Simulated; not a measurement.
**Single-point calculation, with input and output: LaN (charge +0.25)**

System: LaN (P4/nmm, 4 atoms in the cell, total charge +0.25).
Method: DFT PBE, scalar-relativistic, plane waves, PAW, no spin polarisation.

The structure derives from a Materials Project entry. Figures and captions count atoms from 1; the log counts them from 0 in places.

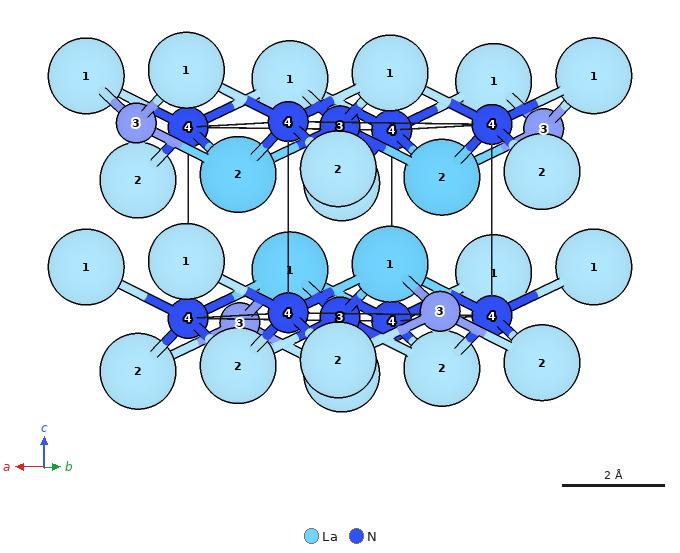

**Figure 1.** The structure as given in the input (ball-and-stick view of the cell of the calculation, seen at an oblique angle; neighbours outside the cell are drawn fainter; atoms are numbered from 1 in the order of the input).

The input
```yaml
crystal:
  lattice:
    - [4.458485, 0.0, 0.0]
    - [0.0, 4.458485, 0.0]
    - [0.0, 0.0, 3.756109]
  atoms:
    - { symbol: La, position: [0.5, 0.0, 0.26149] }
    - { symbol: La, position: [0.0, 0.5, 0.73851] }
    - { symbol: "N", position: [0.5, 0.5, 0.0] }
    - { symbol: "N", position: [0.0, 0.0, 0.0] }
total_charge: 0.25
basis:
  ecutwfc: 500
  fft_grid_basis: typed
kpoints:
  mp_grid: { grid: [6, 6, 8] }
hamiltonian:
  xc: pbe
  pseudopotentials: { kind: paw }
scf:
  occupations: { method: gaussian, width: 0.05 }
output:
  forces: true
  stress: true
  eigenvalues: true
  bader: true
  write_density: true
  volumetric_format: npy
```

Hardware: 1 thread of Arm Neoverse N1, 98 GiB of memory available, shared host.

Run as:
```bash
dft run input.yaml --threads 1 --pin off --max-ram 2560MiB --backend cpu --events-out ev --progress --plain --runs-dir out
```

What the program printed
```
Engine: dft, aarch64-unknown-linux-gnu
Pseudopotentials: kind: paw
Pseudopotential: La, paw, valence charge 11, recommended cutoff 420 eV (normal), La.paw
Pseudopotential: N, paw, valence charge 5, recommended cutoff 420 eV (normal), N.paw
Functional definition: PBE
  parameter kappa = 0.804
  parameter beta = 0.06672455060314922
  exchange = pbe_x(kappa = kappa, mu = beta*pi^2/3)
  correlation = pbe_c(beta = beta)
Crystal: 4 atoms, lattice volume = 74.664 Å³
Basis set: ecut = 500 eV, 1889 PW (Γ), exchange–correlation on 72×72×60 points (8 copies of the dense FFT grid, shifted against one another)
Bands: 20, of which v1, the nominal top of the filled ones, is band 16 counted from 1 (15 counted from 0)
Symmetry: 16 space group operations
Space group: P4/nmm (ITA 129), of the structure as read, at distance tolerance 4.2e-5 Å
k-points: 50 of 288
Non-local potential: La, projectors of the file, l = 0: 3, l = 1: 2, l = 2: 2, l = 3: 3
Non-local potential: N, projectors of the file, l = 0: 2, l = 1: 2, l = 2: 1
PAW form: soft (Blöchl's): semilocal exchange-correlation on the pseudo side does not see the compensation charge
PAW one-centre angular grid: La, 590 points (default); XC on 64 Gauss nodes
PAW one-centre angular grid: N, 110 points (default); XC on 64 Gauss nodes
Initial density: superposition of atomic densities (neutral atoms scaled as one to the charged cell's electrons: chi_scale 0, normalization atom), corrected by the library's trained network
Initial wavefunctions: pseudopotential atomic-orbital guess
Functional: x = pbe(κ = 0.804, μ = 0.2195149727645171), c = pbe(β = 0.06672455060314922)
SCF iter   1: F=—  HF=-13275.802797 eV  |F-HF|=—  |Δ(HF+E_count)|=         —  Δρ=8.04e-3  dr2=5.06e-2  ethr=1.77e-3  ⟨swp⟩=5.6  Hψ=4883  notcnv=0
preconditioner: auto → Resta (q_TF=auto, 2.366 Å⁻¹)  ε∞=4.8  [insulator: Δε(μ)=0.055 eV  Ē_g=11.606 eV  σ=0.050 eV  W_gap=0.56  n_scr=18 (ndim 8)  ℏωp=22.6 eV  f_vac=0.000  D(μ)=2.37/eV (n_scr^D=18)  ε∞_Penn≈4.8]
SCF iter   2: F=—  HF=-13275.791130 eV  |F-HF|=—  |Δ(HF+E_count)|=   1.17e-2  Δρ=3.38e-3  dr2=1.08e-2  ethr=1.59e-4  ⟨swp⟩=3.1  Hψ=2097  notcnv=0
SCF iter   3: F=—  HF=-13275.789739 eV  |F-HF|=—  |Δ(HF+E_count)|=   1.39e-3  Δρ=1.89e-3  dr2=3.01e-3  ethr=3.42e-5  ⟨swp⟩=4.0  Hψ=2142  notcnv=0
SCF iter   4: F=—  HF=-13275.789624 eV  |F-HF|=—  |Δ(HF+E_count)|=   1.14e-4  Δρ=4.69e-4  dr2=1.52e-4  ethr=9.47e-6  ⟨swp⟩=2.9  Hψ=1930  notcnv=0
SCF iter   5: F=—  HF=-13275.789693 eV  |F-HF|=—  |Δ(HF+E_count)|=   6.84e-5  Δρ=8.44e-5  dr2=7.41e-6  ethr=4.79e-7  ⟨swp⟩=2.5  Hψ=1746  notcnv=0
SCF iter   6: F=—  HF=-13275.789695 eV  |F-HF|=—  |Δ(HF+E_count)|=   1.88e-6  Δρ=1.55e-5  dr2=1.14e-7  ethr=2.33e-8  ⟨swp⟩=2.0  Hψ=1640  notcnv=0
SCF iter   7: F=-13275.789695 eV  HF=-13275.789695 eV  |F-HF|=1.45e-9  |Δ(HF+E_count)|=   7.04e-8  Δρ=3.06e-6  dr2=7.39e-9  ethr=3.15e-10  ⟨swp⟩=6.6  Hψ=4759  notcnv=0
SCF 1 converged in 7 iterations: F = -13275.789695 eV  dr2 = 7.39e-9
  greatest PAW one-centre occupation: 0.971 electrons in one spin orbital (limit 2), on the La atom at site 1 (counted from 0), in its partial waves of l = 0
SCF converged after 7 iterations
Free energy (F): -13275.789695 eV
Harris-Foulkes:  -13275.789695 eV  (|F-HF|=1.45e-9)
Internal energy: -13275.786770 eV  (E = F + TS)
E sigma→0 (E₀):  -13275.788232 eV
Entropy (-TS):   -0.002925 eV (-0.731 meV/atom)
Fermi energy:    11.485460 eV
--- Per-component energies (eV) ---
  E_band       = 3.851903
  E_kinetic    = 641.029683
  E_local      = -905.727166  (includes V_loc(G=0)·N_el)
  E_nonlocal   = 283.814504
  E_hartree    = 298.380439
  E_xc         = -398.421812
  E_vxc        = -447.346802  (∫ρ·V_xc dr)
  E_paw        = -11087.049640  (= ΣΔE_a)
  E_vpaw       = -164.680867  (= ΣTr[D̂ρ^β])
  E_aug_tail   = 0.000035  (compensation charges beyond the density's cutoff)
  E_ewald      = -2107.812814
  E_smearing   = -0.002925  (= −TS)
  E_closure    = -0.000000  (closes the sum)
  E_deformation_potential = 5.380769  (in the stress; not in F)
  Σ components = -13275.789695   (vs F -13275.789695, Δ=0.00e0)
--- Forces (eV/Å), atoms counted from 1 ---
  atom   1  La    -0.00000000     0.00000000     0.08477422
  atom   2  La     0.00000000     0.00000000    -0.08477422
  atom   3  N      0.00000000     0.00000000     0.00000000
  atom   4  N     -0.00000000     0.00000000    -0.00000000
  max |Σ_I F_I| component: 1.11e-16 eV/Å
--- Stress (GPa, compression-positive) ---
        4.100433       0.000000       0.000000
        0.000000       4.100433       0.000000
        0.000000       0.000000       4.429305
  P = ⅓ Tr σ = 4.2101 GPa (42.101 kbar)
--- Band table (eV; the first three rows and the last of 50) ---
  k-point 0: bands = ["-19.5143", "-19.1151", "-3.8083", "-3.8083", "-3.7118", "-2.6217", "-2.6217", "-2.5403", "-0.5746", "0.2451", "8.9232", "10.5559", "10.5559", "10.6023", "11.4488", "11.4488", "13.5308", "13.6257", "14.3554", "15.0866"]
  k-point 1: bands = ["-19.4900", "-19.1202", "-3.8225", "-3.7549", "-3.7549", "-2.7208", "-2.6542", "-2.6542", "-0.5474", "0.3722", "9.0066", "10.2609", "10.3951", "10.3951", "11.3331", "11.3331", "13.6216", "13.8086", "14.6397", "15.0729"]
  k-point 2: bands = ["-19.4243", "-19.1392", "-4.0724", "-3.6050", "-3.6050", "-3.1104", "-2.7542", "-2.7542", "-0.4799", "0.6356", "9.0774", "9.6031", "10.0889", "10.0889", "11.0028", "11.0028", "13.8734", "14.2505", "15.0815", "15.0873"]
  k-point 49: bands = ["-19.2152", "-19.2152", "-4.3918", "-4.3918", "-3.7120", "-3.7120", "-3.3569", "-3.3569", "1.8592", "1.8592", "10.0956", "10.0956", "10.4886", "10.4886", "10.5846", "10.5846", "14.6090", "14.6090", "14.6663", "14.6663"]
--- Bader charges: 4 sites ---
  site symbol  charge [e]  shift [e]
     0     La      1.6955     0.0003
     1     La      1.6955     0.0003
     2      N     -1.5705     0.0003
     3      N     -1.5705     0.0003
  estimated error of the sums over rays = 6.1e-4 e
```

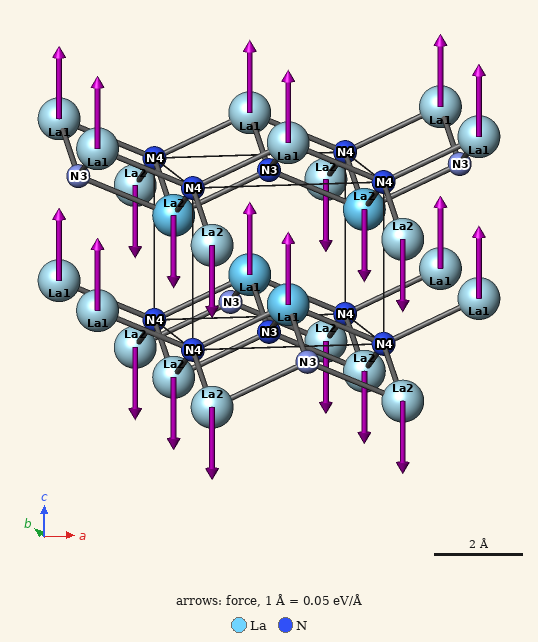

**Figure 2.** Forces on the atoms as pink arrows (ball-and-stick view of the cell of the calculation, seen slightly off an axis; neighbours outside the cell are drawn fainter; atoms are numbered from 1 in the order of the input). The largest act on La1, La2 (0.08 eV/Å). The geometry is not a stationary point of this energy.

Results in brief

| quantity | value |
| --- | --- |
| outcome | converged |
| space group (tolerance 0.01 Å) | P4/nmm (129) |
| electrons treated | 31.750 |
| free energy | −13275.7897 eV |
| Fermi energy | 11.485 eV |
| gap on the k-point mesh | none (metallic) |
| pressure | 4.21 GPa |
| largest force (length of the vector) | 0.085 eV/Å |
| wall time | 39 s |
| peak memory | 0.38 GiB |
